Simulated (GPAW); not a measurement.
# Collinear magnetic orders of FeGe with GPAW

Wanted: the moments of FeGe and the energy of each order that was tried.

Program: GPAW 26.7.0. Level of theory: PBE; plane waves with GPAW's PAW setups, scalar-relativistic. Results are calculated unless marked as measured.

### Step 1. Starting point

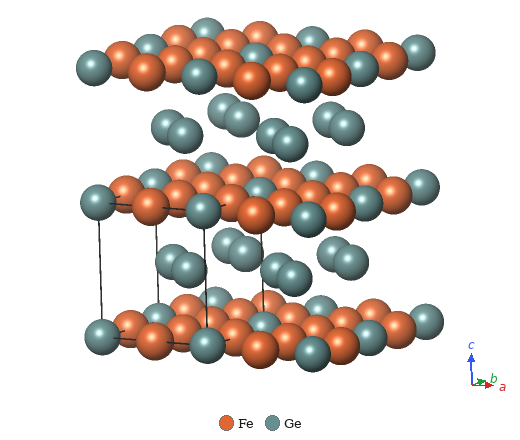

The cell as given, slightly off an axis (iron orange, germanium teal). 2×2×2 cells are drawn. Some periodic images of atoms are drawn too.

Coordinates:

```
Fe Ge
1.0
     4.99760    0.00000    0.00000
    -2.49880    4.32805    0.00000
     0.00000    0.00000    4.11576
Fe Ge
3 3
Direct
  0.50000 0.00000 0.00000
  0.50000 0.50000 0.00000
  0.00000 0.50000 0.00000
  0.00000 0.00000 0.00000
  0.33333 0.66667 0.50000
  0.66667 0.33333 0.50000
```

The cell comes from a database of computed structures and need not be the stable phase.

### Step 2. Start 1: ferro +++

The parallel start comes first: it fits the smallest cell, keeps the most symmetry and shows whether parallel moments form.

Input file order1.py:

```python
import json
import numpy as np
from ase import Atoms
from ase.parallel import paropen, parprint
from gpaw import GPAW

atoms = Atoms(['Fe', 'Fe', 'Fe', 'Ge', 'Ge', 'Ge'],
    cell=[[4.99760234, 0.0, 0.0],
         [-2.49880117, 4.32805058, 0.0],
         [0.0, 0.0, 4.11576135]],
    scaled_positions=[[0.5, 0.0, 0.0],
         [0.5, 0.5, 0.0],
         [0.0, 0.5, 0.0],
         [0.0, 0.0, 0.0],
         [0.33333333, 0.66666667, 0.5],
         [0.66666667, 0.33333333, 0.5]],
    pbc=True,
    magmoms=[2.8, 2.8, 2.8, 0.0, 0.0, 0.0])
atoms.calc = GPAW(mode={'name': 'pw', 'ecut': 550},
    xc='PBE',
    kpts={'size': (8, 8, 8), 'gamma': True},
    occupations={'name': 'fermi-dirac', 'width': 0.05},
    convergence={'density': 1e-05, 'energy': 1e-05},
    maxiter=200,
    symmetry={'tolerance': 1e-4},
    txt='order1.txt')
e = atoms.get_potential_energy(force_consistent=True)
res = {'free_energy': e, 'energy_sigma0': atoms.get_potential_energy(), 'fermi_energy': atoms.calc.get_fermi_level()}
res['moments'] = atoms.get_magnetic_moments().tolist()
res['total'] = atoms.get_magnetic_moment()
parprint('site moments (muB):', np.round(res['moments'], 3))
parprint(f"total moment: {res['total']:.3f} muB")
parprint(f'free energy: {e:.6f} eV')
atoms.calc.write('order1.gpw')
with paropen('results.json', 'w') as f:
    json.dump(res, f)
```

Launch:

```bash
$ OMP_NUM_THREADS=1 mpirun -n 4 gpaw python order1.py > order1.log
```

Output:

```text
site moments (muB): [ 1.46   1.46   1.46  -0.051 -0.035 -0.035]
total moment: 4.140 muB
free energy: -41.349879 eV

--- order1.txt ---
Input parameters:
  mode=PW(ecut=550),
  convergence={'density': 1e-05, 'energy': 1e-05},
  kpts=MonkhorstPack(size=(8, 8, 8), gamma=True),
  maxiter=200,
  occupations=Occupations(name='fermi-dirac', width=0.05),
  symmetry=Symmetry(tolerance=0.0001),
  xc=XC(name='PBE')

Diagonalizing LCAO Hamiltonian
Converting LCAO to pw mode

            Ge
                 Ge

        Fe    Fe

          Ge    Fe

Atoms  # Å, Bohr magnetons
|   | symbol |         x |        y |        z |    initial magnetic moments |
|---|--------|-----------|----------|----------|-----------------------------|
| 0 |     Fe |  2.498801 | 0.000000 | 0.000000 | ( 0.0000,  0.0000,  2.8000) |
| 1 |     Fe |  1.249401 | 2.164025 | 0.000000 | ( 0.0000,  0.0000,  2.8000) |
| 2 |     Fe | -1.249401 | 2.164025 | 0.000000 | ( 0.0000,  0.0000,  2.8000) |
| 3 |     Ge |  0.000000 | 0.000000 | 0.000000 | ( 0.0000,  0.0000,  0.0000) |
| 4 |     Ge | -0.000000 | 2.885367 | 2.057881 | ( 0.0000,  0.0000,  0.0000) |
| 5 |     Ge |  2.498801 | 1.442684 | 2.057881 | ( 0.0000,  0.0000,  0.0000) |

Unit cell  # Å
| periodic |         x |        y |        z |  lengths |     angles |
|----------|-----------|----------|----------|----------|------------|
|      yes |  4.997602 | 0.000000 | 0.000000 | 4.997602 |  90.000000 |
|      yes | -2.498801 | 4.328051 | 0.000000 | 4.997602 |  90.000000 |
|      yes |  0.000000 | 0.000000 | 4.115761 | 4.115761 | 120.000000 |

Number of symmetries: 24

BZ-sampling:
  Number of BZ points: 512
  Number of IBZ points: 50

  Monkhorst-Pack size: [8, 8, 8]
  Monkhorst-Pack shift: [0.0625, 0.0625, 0.0625]

K-points  # in reciprocal-cell coordinates
|     |                                coordinates |     weight |
|-----|--------------------------------------------|------------|
|   0 | (  0.00000000,   0.00000000,   0.00000000) | 0.00195312 |
|   1 | (  0.00000000,   0.00000000,   0.12500000) | 0.00390625 |
|   2 | (  0.00000000,   0.00000000,   0.25000000) | 0.00390625 |
|   3 | (  0.00000000,   0.00000000,   0.37500000) | 0.00390625 |
|   4 | (  0.00000000,   0.00000000,   0.50000000) | 0.00195312 |
|   5 | (  0.12500000,   0.00000000,   0.00000000) | 0.01171875 |
|   6 | (  0.12500000,   0.00000000,   0.12500000) | 0.02343750 |
|   7 | (  0.12500000,   0.00000000,   0.25000000) | 0.02343750 |
|   8 | (  0.12500000,   0.00000000,   0.37500000) | 0.02343750 |
|   9 | (  0.12500000,   0.00000000,   0.50000000) | 0.01171875 |
| ... |                                            |            |
|  49 | (  0.50000000,   0.50000000,   0.50000000) | 0.00585938 |

Plane wave coefficients: 2667
Cutoff: 550.0 eV

Spin-components: 2 (collinear spins)
Bands:           31
Projectors:      33
Spin-degeneracy: 1
Datatype:        complex128

Parallelization:
  kpt:    4
  domain: 1
  band:   1

Density:
  Valence electrons: 36.0
  Components: 2
  Grid points: [28 28 24]
  Charge: 0.0  # |e|

Potential:
  Grid points: [28 28 24]

species:
  Fe:
    name:    Iron
    Z:       26.0
    valence: 8
    core:    18
    charge:  0.0  # [|e|]
    compensation charges:
      type: gauss
      rc: 0.33  # [Å]
      lmax: 2
    cutoffs:
      filter: 2.06  # [Å]
      core: 2.67  # [Å]
    projectors
    | kind |    occ | energy [eV] | rcut [Å] |
    |------|--------|-------------|----------|
    |   4s |  2.000 |      -5.291 |    1.164 |
    |   4p |  0.000 |      -1.326 |    1.058 |
    |   3d |  6.000 |      -7.505 |    1.058 |
    |    s |        |      21.920 |    1.164 |
    |    p |        |      25.885 |    1.058 |
    |    d |        |      19.706 |    1.058 |

    Using partial waves for Fe as LCAO basis

  Ge:
    name:    Germanium
    Z:       32.0
    valence: 4
    core:    28
    charge:  0.0  # [|e|]
    compensation charges:
      type: gauss
      rc: 0.32  # [Å]
      lmax: 2
    cutoffs:
      filter: 1.77  # [Å]
      core: 3.42  # [Å]
    projectors
    | kind |    occ | energy [eV] | rcut [Å] |
    |------|--------|-------------|----------|
    |   4s |  2.000 |     -11.726 |    1.005 |
    |   4p |  2.000 |      -3.896 |    1.005 |
    |    s |        |      15.485 |    1.005 |
    |    p |        |      23.315 |    1.005 |
    |    d |        |       0.000 |    1.005 |

    Using partial waves for Ge as LCAO basis

Reference energy: -275151.277357  # eV

eigensolver:
  PPCG
  Converge bands: occupied
  niter=2

density mixing:
  MSR1-Mixer
  Pratt-step length: 0.05
  Maximum mixing coefficient: 0.75
  Old densities: 10
  SVD Regularization: 0.005
  Good broyden scale: 1.0
  Trust region scale: 1.0
  Backstep threshold: 4.0
  History deletion threshold: 6.0
  Fourier metric: weight=20.0, sigma=0.015

occupation numbers:
  Fermi-Dirac:
    width: 0.0500  # eV

poisson solver:
  ecut: 4400.0  # eV

xc functional:
  name: PBE with 2 nearest neighbor stencil

convergence criteria:
- Maximum integral of absolute [dens]ity change: 1e-05 electrons / valence electron
- Maximum [total energy] change in last 3 cyles: 1e-05 eV / valence electron
- Maximum integral of absolute [eigenst]ate change: 4e-08 eV^2 / valence electron
maximum number of iterations: 200

SCF iterations
|iter     |      energy | eigst |  dens |  magmom |
|---------|-------------|-------|-------|---------|
|iter:   1|       0s |  -43.213401 | +0.37 |       |  +8.4168|
|iter:   2|       4s |  -42.212484 | -1.40 | -0.65 |  +8.2521|
|iter:   3|       8s |  -41.142351 | -1.28 | -0.74 |  +7.4940|
|iter:   4|      13s |  -41.141415 | -2.05 | -1.01 |  +6.5009|
|iter:   5|      17s |  -41.225425 | -2.74 | -1.32 |  +5.8516|
|iter:   6|      21s |  -41.290480 | -2.82 | -1.58 |  +4.9212|
|iter:   7|      26s |  -41.324473 | -2.73 | -1.82 |  +4.2290|
|iter:   8|      30s |  -41.330065 | -2.95 | -1.88 |  +4.0287|
|iter:   9|      34s |  -41.330615 | -4.06 | -2.40 |  +4.1903|
|iter:  10|      39s |  -41.330921 | -4.51 | -2.72 |  +4.1284|
|iter:  11|      43s |  -41.330957c| -5.36 | -3.10 |  +4.1335|
|iter:  12|      47s |  -41.330922c| -6.26 | -3.47 |  +4.1431|
|iter:  13|      52s |  -41.330922c| -6.90 | -3.97 |  +4.1398|
|iter:  14|      56s |  -41.330912c| -7.49c| -4.28 |  +4.1408|
|iter:  15|      58s |  -41.330914c| -7.88c| -4.62 |  +4.1398|
|iter:  16|      60s |  -41.330913c| -8.31c| -5.21c|  +4.1397|

Converged in 16 steps
Energy contributions relative to reference atoms: (reference = -275151.277357)

Energy contributions:
  Kinetic:          49.167225
  Coulomb:         -41.520175
  Zero:              0.232641
  External:          0.000000
  Xc:              -49.191640
  Entropy:          -0.037931
  Spinorbit:         0.000000
  ----------------------------
  Free energy:     -41.349879
  Extrapolated:    -41.330913

dipole moment: (-14.227952, -24.643535, -43.482868)  # |e|*Ang

Total magnetic moment: (0.000000, 0.000000, 4.139719)

Local magnetic moments
|        x |        y |         z |
|----------|----------|-----------|
| 0.000000 | 0.000000 |  1.460169 |  # Fe   0
| 0.000000 | 0.000000 |  1.460169 |  # Fe   1
| 0.000000 | 0.000000 |  1.460169 |  # Fe   2
| 0.000000 | 0.000000 | -0.050965 |  # Ge   3
| 0.000000 | 0.000000 | -0.035022 |  # Ge   4
| 0.000000 | 0.000000 | -0.035022 |  # Ge   5

Fermi level: 9.170
Eigenvalues  # (at kpt = [0.000, 0.000, 0.000])
| band index |      eig [eV] | occ [0-1] |      eig [eV] | occ [0-1] |
|------------|---------------|-----------|---------------|-----------|
|          0 |        -3.243 |     1.000 |        -3.270 |     1.000 |
|        ... |               |           |               |           |
|          9 |         6.054 |     1.000 |         6.112 |     1.000 |
|         10 |         6.164 |     1.000 |         6.836 |     1.000 |
|         11 |         6.164 |     1.000 |         6.836 |     1.000 |
|         12 |         6.352 |     1.000 |         7.721 |     1.000 |
|         13 |         6.352 |     1.000 |         7.722 |     1.000 |
|         14 |         7.637 |     1.000 |         9.436 |     0.005 |
|         15 |         7.637 |     1.000 |         9.436 |     0.005 |
|         16 |         7.870 |     1.000 |         9.534 |     0.001 |
|         17 |         7.880 |     1.000 |         9.718 |     0.000 |
|         18 |         7.880 |     1.000 |         9.718 |     0.000 |
|         19 |         8.912 |     0.994 |        10.142 |     0.000 |
|         20 |         9.378 |     0.015 |        10.424 |     0.000 |
|         21 |        10.382 |     0.000 |        11.308 |     0.000 |
|         22 |        10.382 |     0.000 |        11.308 |     0.000 |
|         23 |        11.853 |     0.000 |        11.745 |     0.000 |
|         24 |        12.197 |     0.000 |        12.703 |     0.000 |
|        ... |               |           |               |           |
|         30 |        15.963 |     0.000 |        16.114 |     0.000 |

No gap
No difference between direct/indirect transitions
```

Run time: 70 s. Hardware: 4 MPI ranks of Arm Neoverse V1, shared host; peak memory 0.94 GiB; 4.6 min of CPU time.

Spin moment in the augmentation sphere by atom:

```
atom  spin moment in the augmentation sphere (μB)
 Fe1                                         1.46
 Fe2                                         1.46
 Fe3                                         1.46
 Ge4                                        -0.05
 Ge5                                        -0.04
 Ge6                                        -0.04
```

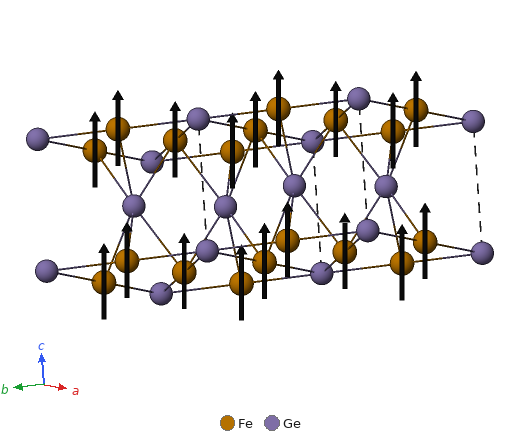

Spin moment in the augmentation sphere as arrows, the longest 1.46 μB. Up and down stand for the sign. Arrows give size and sign along the axis of quantisation, drawn up and down the page. 1×2×1 cells are drawn. Some periodic images of atoms are drawn too.

Numbers from this step:

```yaml
magnetization: 4.140 μB
final_state: ferromagnetic
```

After 16 cycles the largest moment stands at 1.46 μB.

### Step 3. Order 2, typed as antiferro q=(0,1/2,0) +-+--+

Another pattern of signs weighs the neighbour shells otherwise.

The cell is doubled to 12 atoms to hold this order. Its mesh is chosen so that both cells sample the same points.

Input file order2.py:

```python
import json
import numpy as np
from ase import Atoms
from ase.parallel import paropen, parprint
from gpaw import GPAW

atoms = Atoms(['Fe', 'Fe', 'Fe', 'Fe', 'Fe', 'Fe', 'Ge', 'Ge', 'Ge', 'Ge', 'Ge', 'Ge'],
    cell=[[4.99760234, 0.0, 0.0],
         [-4.99760234, 8.65610116, 0.0],
         [0.0, 0.0, 4.11576135]],
    scaled_positions=[[0.5, 0.0, 0.0],
         [0.5, 0.5, 0.0],
         [0.5, 0.25, 0.0],
         [0.5, 0.75, 0.0],
         [0.0, 0.25, 0.0],
         [0.0, 0.75, 0.0],
         [0.0, 0.0, 0.0],
         [0.0, 0.5, 0.0],
         [0.33333333, 0.33333334, 0.5],
         [0.33333333, 0.83333334, 0.5],
         [0.66666667, 0.16666666, 0.5],
         [0.66666667, 0.66666667, 0.5]],
    pbc=True,
    magmoms=[2.8, -2.8, 2.8, -2.8, -2.8, 2.8, 0.0, 0.0, 0.0, 0.0, 0.0, 0.0])
atoms.calc = GPAW(mode={'name': 'pw', 'ecut': 550},
    xc='PBE',
    kpts={'size': (8, 4, 8), 'gamma': True},
    occupations={'name': 'fermi-dirac', 'width': 0.05},
    convergence={'density': 1e-05, 'energy': 1e-05},
    maxiter=200,
    symmetry={'tolerance': 1e-4},
    txt='order2.txt')
e = atoms.get_potential_energy(force_consistent=True)
res = {'free_energy': e, 'energy_sigma0': atoms.get_potential_energy(), 'fermi_energy': atoms.calc.get_fermi_level()}
res['moments'] = atoms.get_magnetic_moments().tolist()
res['total'] = atoms.get_magnetic_moment()
parprint('site moments (muB):', np.round(res['moments'], 3))
parprint(f"total moment: {res['total']:.3f} muB")
parprint(f'free energy: {e:.6f} eV')
atoms.calc.write('order2.gpw')
with paropen('results.json', 'w') as f:
    json.dump(res, f)
```

Launch:

```bash
$ OMP_NUM_THREADS=1 mpirun -n 4 gpaw python order2.py > order2.log
```

Output:

```text
Input parameters:
  mode=PW(ecut=550),
  convergence={'density': 1e-05, 'energy': 1e-05},
  kpts=MonkhorstPack(size=(8, 4, 8), gamma=True),
  maxiter=200,
  occupations=Occupations(name='fermi-dirac', width=0.05),
  symmetry=Symmetry(tolerance=0.0001),
  xc=XC(name='PBE')

Diagonalizing LCAO Hamiltonian
Converting LCAO to pw mode

               Ge   Ge

           Fe    FGe
                       Ge
             Ge    Fe
               Fe    Fe
                Ge    Fe

Atoms  # Å, Bohr magnetons
|    | symbol |         x |        y |        z |    initial magnetic moments |
|----|--------|-----------|----------|----------|-----------------------------|
|  0 |     Fe |  2.498801 | 0.000000 | 0.000000 | ( 0.0000,  0.0000,  2.8000) |
|  1 |     Fe |  0.000000 | 4.328051 | 0.000000 | ( 0.0000,  0.0000, -2.8000) |
|  2 |     Fe |  1.249401 | 2.164025 | 0.000000 | ( 0.0000,  0.0000,  2.8000) |
|  3 |     Fe | -1.249401 | 6.492076 | 0.000000 | ( 0.0000,  0.0000, -2.8000) |
|  4 |     Fe | -1.249401 | 2.164025 | 0.000000 | ( 0.0000,  0.0000, -2.8000) |
|  5 |     Fe | -3.748202 | 6.492076 | 0.000000 | ( 0.0000,  0.0000,  2.8000) |
|  6 |     Ge |  0.000000 | 0.000000 | 0.000000 | ( 0.0000,  0.0000,  0.0000) |
|  7 |     Ge | -2.498801 | 4.328051 | 0.000000 | ( 0.0000,  0.0000,  0.0000) |
|  8 |     Ge | -0.000000 | 2.885367 | 2.057881 | ( 0.0000,  0.0000,  0.0000) |
|  9 |     Ge | -2.498801 | 7.213418 | 2.057881 | ( 0.0000,  0.0000,  0.0000) |
| 10 |     Ge |  2.498801 | 1.442683 | 2.057881 | ( 0.0000,  0.0000,  0.0000) |
| 11 |     Ge | -0.000000 | 5.770734 | 2.057881 | ( 0.0000,  0.0000,  0.0000) |

Number of symmetries: 2

BZ-sampling:
  Number of BZ points: 256
  Number of IBZ points: 90

  Monkhorst-Pack size: [8, 4, 8]
  Monkhorst-Pack shift: [0.0625, 0.125, 0.0625]

Plane wave coefficients: 5257
Cutoff: 550.0 eV

Spin-components: 2 (collinear spins)
Bands:           48
Projectors:      66
Spin-degeneracy: 1
Datatype:        complex128

Parallelization:
  kpt:    4
  domain: 1
  band:   1

Density:
  Valence electrons: 72.0
  Components: 2
  Grid points: [28 56 24]
  Charge: 0.0  # |e|

Potential:
  Grid points: [28 56 24]

[... setups left out ...]
Reference energy: -550302.554715  # eV

convergence criteria:
- Maximum integral of absolute [dens]ity change: 1e-05 electrons / valence electron
- Maximum [total energy] change in last 3 cyles: 1e-05 eV / valence electron
- Maximum integral of absolute [eigenst]ate change: 4e-08 eV^2 / valence electron
maximum number of iterations: 200

SCF iterations
|iter     |      energy | eigst |  dens |  magmom |
|---------|-------------|-------|-------|---------|
|iter:   1|       0s |  -85.531014 | +0.48 |       |  +0.0000|
|iter:   2|      25s |  -83.328669 | -0.80 | -0.65 |  -0.0000|
|iter:   3|      49s |  -82.746020 | -0.57 | -0.74 |  +0.0000|
|iter:   4|      73s |  -81.691194 | -0.72 | -0.77 |  +0.0000|
|iter:   5|      97s |  -81.323059 | -1.22 | -0.92 |  +0.0000|
|iter:   6|     122s |  -81.524989 | -2.00 | -1.29 |  -0.0000|
[...]
|iter:  10|     218s |  -81.766794 | -2.27 | -1.96 |  +0.0005|
[... 45 iterations left out ...]
|iter:  56|    1322s |  -81.695337 | -3.90 | -2.95 |  -0.0540|
|iter:  57|    1346s |  -81.692689 | -4.57 | -2.28 |  -0.0532|
|iter:  58|    1370s |  -81.692660 | -4.26 | -2.65 |  -0.0518|
|iter:  59|    1394s |  -81.692223c| -5.00 | -2.70 |  -0.0518|
|iter:  60|    1418s |  -81.692204c| -6.33 | -3.34 |  -0.0494|
|iter:  61|    1442s |  -81.692219c| -7.17 | -3.36 |  -0.0509|
|iter:  62|    1466s |  -81.692303c| -6.22 | -3.32 |  -0.0584|
|iter:  63|    1490s |  -81.692311c| -5.44 | -3.20 |  -0.0587|
|iter:  64|    1514s |  -81.692377c| -5.23 | -3.20 |  -0.0606|
|iter:  65|    1538s |  -81.692441c| -4.85 | -3.06 |  -0.0624|
```

Elapsed: 26 min, on 4 MPI ranks; peak memory 1.9 GiB.

The run was cut off at its time limit.

It was cut off while still iterating. More time helps where the residual falls; where it has stalled, the mixing must change.

(Continued in part 2 of 2.)

[Logs and program files are shortened in this print: banners, set-up blocks, solver, clock and traceback lines can be left out without a mark of their own.]

[Logs are printed without paths, hosts, clocks, repeated set-up lines and the standing remarks that a program may print on its own settings, such as how far it seeks lower states.]

[Hosts, paths, dates, database ids (printed as entryN), source tags and the programs' standing remarks are cut or masked in the printed files.]

[Where a cell is said to come from a database of computed structures, the database is the Materials Project.]
